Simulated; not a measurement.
# Hf: fixed spin moment, part 2 of 2

Does Hf want a moment, and how stiff is it? The total moment is held at a row of values. Methods of the runs shown: LAPW and crystal datasets. Companion runs by PAW are cited.

DFT PBEsol; a database cell (COD). «Crystal datasets» are all-electron PAW datasets made for this crystal. Earlier steps stand in the parts before.

## Step 9: Total moment held at 1.6 μB, LAPW

This is Hf in the bcc structure; at room conditions it is hcp.

input.yaml

```yaml
crystal:
  lattice:
    - [-1.805, 1.805, 1.805]
    - [1.805, -1.805, 1.805]
    - [1.805, 1.805, -1.805]
  atoms:
    - { symbol: Hf, position: [0.0, 0.0, 0.0], spin: 1.6 }
magnetization:
  spin_polarized: true
  initial_magnetization: 1.6
  spin_locking: { lock_magnetization: hard }
kpoints:
  mp_grid: { grid: [13, 13, 13] }
scf:
  occupations: { method: fermi_dirac, width: 0.05 }
  lower_state_search: "off"
hamiltonian:
  xc: pbesol
  pseudopotentials: { kind: all_electron, lapw: { basis_error: 0.001 } }
output:
  forces: true
  stress: true
  eigenvalues: false
```

The run is started by

```console
dft run input.yaml --threads 1 --pin off --max-ram 3072MiB --backend cpu --events-out ev --progress --plain --runs-dir out
```

Standard output (excerpt; [...] marks lines left out):

```text
settings of this run that can trade accuracy for cost: output.eigenvalues: false. Do not mix this run's numbers with those of runs without the same settings; the input reference describes each key
LAPW: plane waves up to 7.483 Å⁻¹, error target 1.0e-3 eV per atom; small_component_spin mean_spin; Hf in spheres of 1.563 Å, 36 of its electrons in bands, Dirac shells []
[...]
Pseudopotentials: kind: all_electron
Pseudopotential: Hf, LAPW, valence charge 36, Koelling and Harmon's equation, gaussian nucleus
Functional definition: PBEsol
[...]
Crystal: 1 atoms, lattice volume = 23.523 Å³
Basis set: ecut = 213.3244462932382 eV, 177 PW (Γ), exchange–correlation at level 2
Bands: 23, of which v1, the nominal top of the filled ones, is band 18 counted from 1 (17 counted from 0)
Symmetry: 48 space group operations
[...]
Magnetization: 1.6000 μB (18.8000 up, 17.2000 down)
Absolute magnetization: 1.6055 μB (∫|ρ↑−ρ↓|)
Spin contamination: 0.0011 ħ² per cell (⟨S²⟩ above its minimum at these occupations)
Per-site moments (μB) at R_I (Å): [(1.215442548710044, 1.5631758305377688)]
Free energy (F): -410126.502112 eV
[...]
E sigma→0 (E₀):  -410126.498987 eV
Entropy (-TS):   -0.006250 eV (-6.250 meV/atom)
Fermi energy:    18.887546 (↑ 19.279605, ↓ 18.495487) eV
[...]
--- Forces (eV/Å), atoms counted from 1 ---
  atom   1  Hf     0.00000000     0.00000000     0.00000000
[...]
--- Stress (GPa, compression-positive) ---
       -5.074242       0.000000      -0.000000
        0.000000      -5.074242      -0.000000
       -0.000000      -0.000000      -5.074242
  P = ⅓ Tr σ = -5.0742 GPa (-50.742 kbar)
settings of this run that can trade accuracy for cost: output.eigenvalues: false. Do not mix this run's numbers with those of runs without the same settings; the input reference describes each key
```

It took 20 s on 1 thread of Arm Neoverse V1, shared host; peak memory 0.36 GiB.

Result: total moment 1.60 μB; site moments Hf 1.22 μB; pressure -5.07 GPa.

## Step 10: Field of 500 T on the spins, LAPW

Edit input.yaml of step 9 so:

```diff
@@ -6,7 +6,6 @@
   atoms:
-    - { symbol: Hf, position: [0.0, 0.0, 0.0], spin: 1.6 }
+    - { symbol: Hf, position: [0.0, 0.0, 0.0], spin: 0.05 }
 magnetization:
   spin_polarized: true
-  initial_magnetization: 1.6
-  spin_locking: { lock_magnetization: hard }
+  magnetic_field: 500
 kpoints:
@@ -15,2 +14,3 @@
   occupations: { method: fermi_dirac, width: 0.05 }
+  convergence: { dr2_threshold: 1.0e-10 }
   lower_state_search: "off"
```

The run is started by

```console
dft run input.yaml --threads 1 --pin off --max-ram 3072MiB --backend cpu --events-out ev --progress --plain --runs-dir out
```

Standard output (excerpt; [...] marks lines left out):

```text
settings of this run that can trade accuracy for cost: output.eigenvalues: false. Do not mix this run's numbers with those of runs without the same settings; the input reference describes each key
LAPW: plane waves up to 7.483 Å⁻¹, error target 1.0e-3 eV per atom; small_component_spin mean_spin; Hf in spheres of 1.563 Å, 36 of its electrons in bands, Dirac shells []
[...]
[... 3 set-up lines as earlier in the session ...]
[...]
Crystal: 1 atoms, lattice volume = 23.523 Å³
Basis set: ecut = 213.3244462932382 eV, 177 PW (Γ), exchange–correlation at level 2
Bands: 23, of which v1, the nominal top of the filled ones, is band 18 counted from 1 (17 counted from 0)
[... 1 set-up line as earlier in the session ...]
[...]
SCF converged after 17 iterations
Magnetization: 0.2352 μB (18.1176 up, 17.8824 down)
Absolute magnetization: 0.2359 μB (∫|ρ↑−ρ↓|)
Spin contamination: 0.0001 ħ² per cell (⟨S²⟩ above its minimum at these occupations)
Per-site moments (μB) at R_I (Å): [(0.1754234556170573, 1.5631758305377688)]
Free energy (F): -410126.707699 eV
[...]
E sigma→0 (E₀):  -410126.698831 eV
Entropy (-TS):   -0.017736 eV (-17.736 meV/atom)
Fermi energy:    18.648309 eV
[...]
--- Forces (eV/Å), atoms counted from 1 ---
  atom   1  Hf     0.00000000    -0.00000000    -0.00000000
[...]
--- Stress (GPa, compression-positive) ---
       -8.840944      -0.000000       0.000000
       -0.000000      -8.840944      -0.000000
        0.000000      -0.000000      -8.840944
  P = ⅓ Tr σ = -8.8409 GPa (-88.409 kbar)
settings of this run that can trade accuracy for cost: output.eigenvalues: false. Do not mix this run's numbers with those of runs without the same settings; the input reference describes each key
```

It took 33 s on 1 thread of Arm Neoverse V1, shared host; peak memory 0.37 GiB.

Result: total moment 0.24 μB; site moments Hf 0.18 μB; pressure -8.84 GPa.

## Step 11: Field of 1000 T on the spins, LAPW

Edit input.yaml of step 10 so:

```diff
@@ -9,3 +9,3 @@
   spin_polarized: true
-  magnetic_field: 500
+  magnetic_field: 1000
 kpoints:
```

The run is started by

```console
dft run input.yaml --threads 1 --pin off --max-ram 3072MiB --backend cpu --events-out ev --progress --plain --runs-dir out
```

Standard output (excerpt; [...] marks lines left out):

```text
settings of this run that can trade accuracy for cost: output.eigenvalues: false. Do not mix this run's numbers with those of runs without the same settings; the input reference describes each key
LAPW: plane waves up to 7.483 Å⁻¹, error target 1.0e-3 eV per atom; small_component_spin mean_spin; Hf in spheres of 1.563 Å, 36 of its electrons in bands, Dirac shells []
[...]
[... 3 set-up lines as earlier in the session ...]
[...]
Crystal: 1 atoms, lattice volume = 23.523 Å³
Basis set: ecut = 213.3244462932382 eV, 177 PW (Γ), exchange–correlation at level 2
Bands: 23, of which v1, the nominal top of the filled ones, is band 18 counted from 1 (17 counted from 0)
[... 1 set-up line as earlier in the session ...]
[...]
SCF converged after 17 iterations
Magnetization: 0.4918 μB (18.2459 up, 17.7541 down)
Absolute magnetization: 0.4933 μB (∫|ρ↑−ρ↓|)
Spin contamination: 0.0002 ħ² per cell (⟨S²⟩ above its minimum at these occupations)
Per-site moments (μB) at R_I (Å): [(0.3662416107972106, 1.5631758305377688)]
Free energy (F): -410126.718240 eV
[...]
E sigma→0 (E₀):  -410126.709432 eV
Entropy (-TS):   -0.017617 eV (-17.617 meV/atom)
Fermi energy:    18.654647 eV
[...]
--- Forces (eV/Å), atoms counted from 1 ---
  atom   1  Hf    -0.00000000     0.00000000     0.00000000
[...]
--- Stress (GPa, compression-positive) ---
       -8.514093      -0.000000       0.000000
       -0.000000      -8.514093      -0.000000
        0.000000      -0.000000      -8.514093
  P = ⅓ Tr σ = -8.5141 GPa (-85.141 kbar)
settings of this run that can trade accuracy for cost: output.eigenvalues: false. Do not mix this run's numbers with those of runs without the same settings; the input reference describes each key
```

Wall time 33 s (1 thread of Arm Neoverse V1, shared host); peak memory 0.37 GiB.

Read from it: total moment 0.49 μB; site moments Hf 0.37 μB; pressure -8.51 GPa.

## Step 12: Side by side

The PAW rows are taken from companion runs at the same settings.

The reference is each method's run without spin polarisation. Energies of runs in a field hold the field's term.

```
                              run            method  energy from the method's reference (meV/atom)  total moment (μB)  largest site moment (μB)  cycles   time
                     free moments              LAPW                                            0.0               0.00                      0.00      20   42 s
             no spin polarisation              LAPW                                            0.0                  –                         –       8   13 s
        total moment held at 0 μB              LAPW                                            0.0               0.00                      0.00       8   13 s
      total moment held at 0.2 μB              LAPW                                            2.4               0.20                      0.15       9   22 s
      total moment held at 0.6 μB              LAPW                                           21.5               0.60                      0.45       9   23 s
      total moment held at 0.9 μB              LAPW                                           48.5               0.90                      0.68       9   20 s
      total moment held at 1.6 μB              LAPW                                          202.2               1.60                      1.22       8   20 s
      field of 500 T on the spins              LAPW                                           -3.4               0.24                      0.18      17   33 s
     field of 1000 T on the spins              LAPW                                          -14.0               0.49                      0.37      17   33 s
free moments from the typed start               PAW                                            0.0               0.00                      0.00      15   11 s
             no spin polarisation               PAW                                            0.0                  –                         –       6  5.5 s
        total moment held at 0 μB               PAW                                            0.0               0.00                      0.00       8  5.2 s
      total moment held at 0.2 μB               PAW                                            2.4               0.20                      0.12       8  4.9 s
      total moment held at 0.4 μB               PAW                                            9.7               0.40                      0.24       9  5.1 s
      total moment held at 0.6 μB               PAW                                           21.5               0.60                      0.36       9  5.4 s
      total moment held at 0.9 μB               PAW                                           48.5               0.90                      0.54       9  5.2 s
      total moment held at 1.2 μB               PAW                                           95.4               1.20                      0.73       8  8.6 s
      total moment held at 1.6 μB               PAW                                          202.3               1.60                      0.98       9  9.6 s
      field of 500 T on the spins               PAW                                           -3.4               0.24                      0.14      15  7.1 s
     field of 1000 T on the spins               PAW                                          -14.0               0.49                      0.29      15  7.9 s
        total moment held at 0 μB  crystal datasets                                              –               0.00                      0.00      10   12 s
```

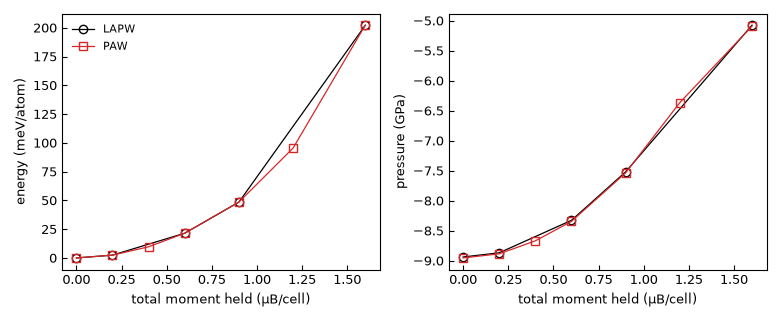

Energy and pressure against the moment held.

## Step 13: What came out

What follows sums up all 2 parts.

```
                quantity          value
      free moment (LAPW)   0.00 μB/cell
gain by magnetism (LAPW)   0.0 meV/atom
       free moment (PAW)   0.00 μB/cell
 gain by magnetism (PAW)   0.0 meV/atom
  moment in 500 T (LAPW)  0.235 μB/cell
```

By LAPW the moments die away or gain nothing: the crystal is non-magnetic at this level. Among the values held (LAPW) the energy is lowest at 0.00 μB (+0.0 meV/atom) and highest at 1.60 μB (+202.2). A field of 500 T moves the moment from 0.000 to 0.235 μB a cell, 0.47 μB per 1000 T if taken as linear, which it needn't be. Spin fluctuations and temperature are left out. The magnetic state is the one reached from the start moments in this cell; it needn't be the ground state. Spin-orbit coupling is left out, though the cell holds Hf; in elements this heavy it can shift bands and gaps by tenths of an eV. The k mesh (13×13×13) wasn't tested for convergence.
